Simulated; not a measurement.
## Run report: ZrPbO$_{3}$, single-point calculation (part 1 of 2)

System: ZrPbO$_{3}$ (slab, 20 atoms in the cell).
Method: DFT PBE, scalar-relativistic, plane waves, PAW, no spin polarisation.

The structure derives from an entry of the Crystallography Open Database. It belongs to a series of runs on one base structure; here: (0 1 0) slab cut from the bulk. Figures and captions count atoms from 1; the log counts them from 0 in places.

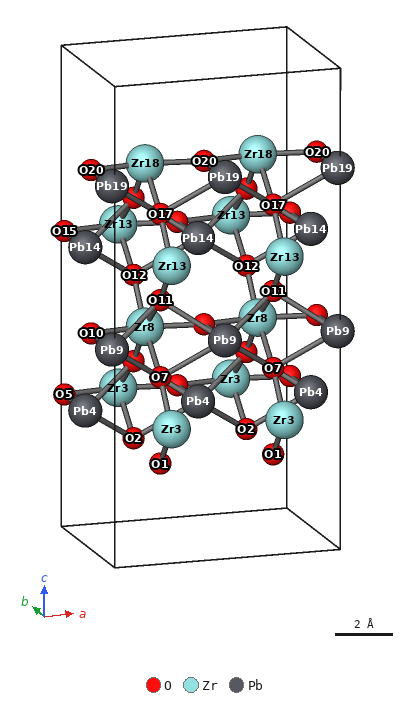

Figure 1. The input geometry (ball-and-stick view of the 2 × 1 repeat of the cell, with the vacuum cut short, seen slightly off an axis; atoms are numbered from 1 in the order of the input). An atom can appear more than once, as a periodic image.

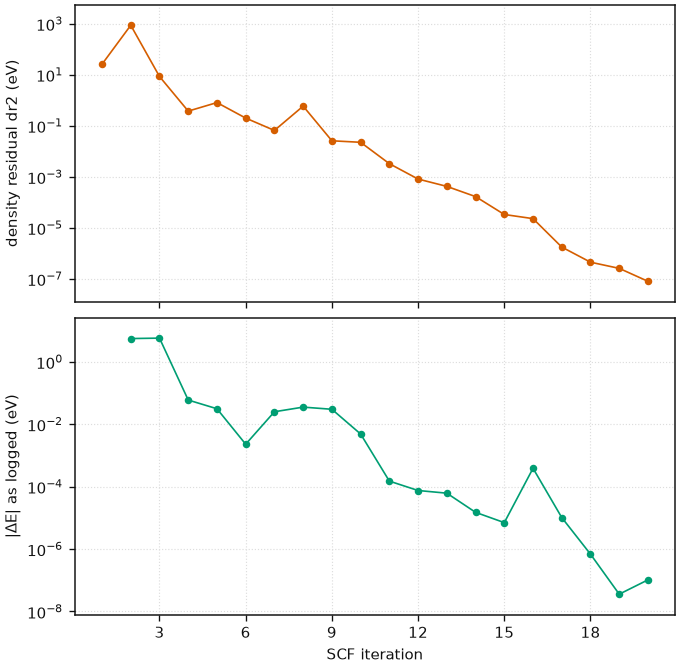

Figure 2. Convergence of the self-consistent field: density residual dr2 and size of the energy change against the SCF iteration. The residual falls unevenly and jumps up by a factor of two or more 3 times on the way down.

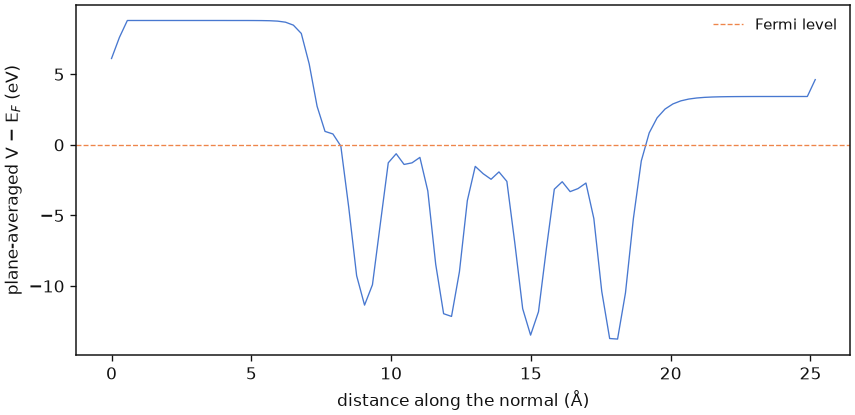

Figure 3. Plane average of the electrostatic potential energy of an electron across the cell, from the Fermi level. The vacuum level lies 3.43 eV above the Fermi level on the upper side and 8.81 eV on the lower.

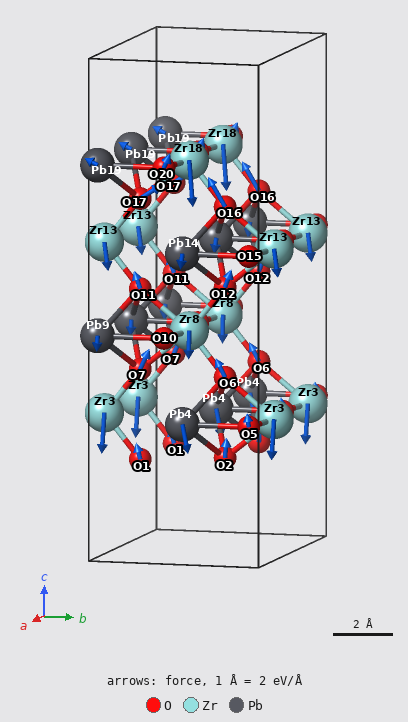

Figure 4. Forces on the atoms as blue arrows (ball-and-stick view of the 2 × 1 repeat of the cell, with the vacuum cut short, seen slightly off an axis; atoms are numbered from 1 in the order of the input). The largest act on Zr18 (3.26 eV/Å); Zr3 (2.87 eV/Å); O16 (2.35 eV/Å); Pb4 (2.08 eV/Å), among others. The geometry is not a stationary point of this energy.

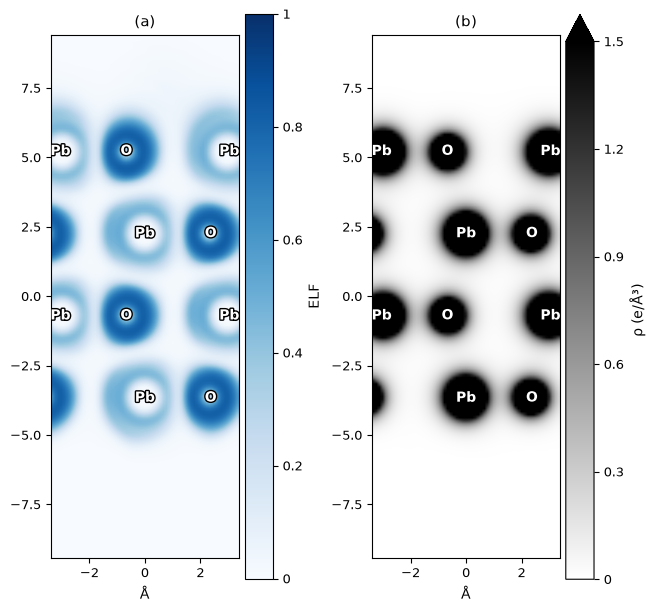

Figure 5. (a) ELF; (b) valence electron density on the (100) plane of the calculation cell, a cut from vacuum to vacuum. Pb–O (2.38 Å): the density is about 0.41 e/Å³ at the midpoint; the ELF is about 0.15 at the midpoint; a polar contact without a shared pair, in a metal. The density dies away to nearly zero in the vacuum. Core electrons are frozen (PAW), so the fields are smoothed inside the atomic spheres.

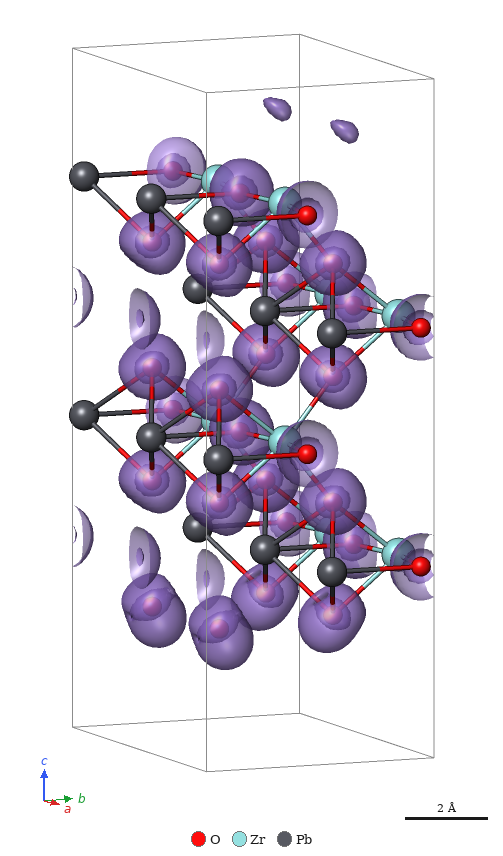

Figure 6. Isosurface of the electron localisation function at 0.75 (purple), seen slightly off an axis. Only the valence region is drawn (cores and ρ < 0.01 e/Å³ removed). Sticks mark near contacts. Profiles from the grid: Zr–O (2.02 Å): the ELF peaks at about 0.85 in the valence shell of O, 0.6 Å from its nucleus, and drops to about 0.20 between the two atoms (a polar contact without a shared pair, in a metal). Pb–O (2.38 Å): the ELF is about 0.15 at the midpoint (no shared pair; the contact is polar).

The input and output of the run follow.

Input:
```yaml
crystal:
  lattice:
    - [4.1641047303, 0.0, 0.0]
    - [0.0, 6.0809472057, 0.0]
    - [0.0, 0.0, 25.4523646127]
  atoms:
    - { symbol: O, position: [0.5, 0.2033446223, 0.2946681031] }
    - { symbol: O, position: [0.5, 0.7033446223, 0.3012521488] }
    - { symbol: Zr, position: [0.5, 0.9920949686, 0.3561560932] }
    - { symbol: Pb, position: [0.0, 0.5516739594, 0.3561560932] }
    - { symbol: O, position: [0.0, 0.9425418273, 0.3561560932] }
    - { symbol: O, position: [0.5, 0.7033446223, 0.4110600377] }
    - { symbol: O, position: [0.5, 0.2033446223, 0.4176440834] }
    - { symbol: Zr, position: [0.5, 0.4920949686, 0.4725480278] }
    - { symbol: Pb, position: [0.0, 0.0516739594, 0.4725480278] }
    - { symbol: O, position: [0.0, 0.4425418273, 0.4725480278] }
    - { symbol: O, position: [0.5, 0.2033446223, 0.5274519722] }
    - { symbol: O, position: [0.5, 0.7033446223, 0.5340360179] }
    - { symbol: Zr, position: [0.5, 0.9920949686, 0.5889399623] }
    - { symbol: Pb, position: [0.0, 0.5516739594, 0.5889399623] }
    - { symbol: O, position: [0.0, 0.9425418273, 0.5889399623] }
    - { symbol: O, position: [0.5, 0.7033446223, 0.6438439068] }
    - { symbol: O, position: [0.5, 0.2033446223, 0.6504279525] }
    - { symbol: Zr, position: [0.5, 0.4920949686, 0.7053318969] }
    - { symbol: Pb, position: [0.0, 0.0516739594, 0.7053318969] }
    - { symbol: O, position: [0.0, 0.4425418273, 0.7053318969] }
basis:
  ecutwfc: 420
kpoints:
  mp_grid: { grid: [7, 5, 1] }
hamiltonian:
  xc: pbe
scf:
  occupations: { method: gaussian, width: 0.05 }
output:
  forces: true
  stress: true
  eigenvalues: true
  write_density: true
  write_potential: true
  elf: true
  volumetric_format: npy
efield:
  axis: 3
  dipole_correction: true
  ramp_width: 0.04
```

Launched with:
```bash
dft run input.yaml --threads 2 --pin off --max-ram 5120MiB --backend cpu --events-out ev --progress --plain --runs-dir out
```

Output:
```
Engine: dft, aarch64-unknown-linux-gnu
Pseudopotentials: kind: paw
Pseudopotential: O, paw, valence charge 6, recommended cutoff 420 eV (normal), O.paw
Pseudopotential: Zr, paw, valence charge 12, recommended cutoff 420 eV (normal), Zr.paw
Pseudopotential: Pb, paw, valence charge 14, recommended cutoff 420 eV (normal), Pb.paw
Functional definition: PBE
  parameter kappa = 0.804
  parameter beta = 0.06672455060314922
  exchange = pbe_x(kappa = kappa, mu = beta*pi^2/3)
  correlation = pbe_c(beta = beta)
Crystal: 20 atoms, lattice volume = 644.497 Å³
Basis set: ecut = 420 eV, 12585 PW (Γ), exchange–correlation on 60×90×360 points (8 copies of the dense FFT grid, shifted against one another)
Bands: 108, of which v1, the nominal top of the filled ones, is band 88 counted from 1 (87 counted from 0)
Symmetry: 2 space group operations
Space group: Pm (ITA 6), of the structure as read, at distance tolerance 8.6e-5 Å
k-points: 12 of 35 (time reversal used)
Non-local potential: O, projectors of the file, l = 0: 2, l = 1: 2, l = 2: 1
Non-local potential: Zr, projectors of the file, l = 0: 3, l = 1: 2, l = 2: 2, l = 3: 2
Non-local potential: Pb, projectors of the file, l = 0: 2, l = 1: 2, l = 2: 2, l = 3: 2
PAW form: soft (Blöchl's): semilocal exchange-correlation on the pseudo side does not see the compensation charge
PAW one-centre angular grid: O, 110 points (default); XC on 64 Gauss nodes
PAW one-centre angular grid: Zr, 590 points (default); XC on 64 Gauss nodes
PAW one-centre angular grid: Pb, 590 points (default); XC on 64 Gauss nodes
Initial density: superposition of atomic densities (neutral atoms: chi_scale 0, normalization atom), corrected by the library's trained network
Initial wavefunctions: pseudopotential atomic-orbital guess
Functional: x = pbe(κ = 0.804, μ = 0.2195149727645171), c = pbe(β = 0.06672455060314922)
```

Time and hardware: the PBE single point behind this (20 atoms in its input) took 2.2 min of wall time on 2 threads of Arm Neoverse V1, with a peak memory of 1.5 GiB. The host was shared, and the program was a development build.
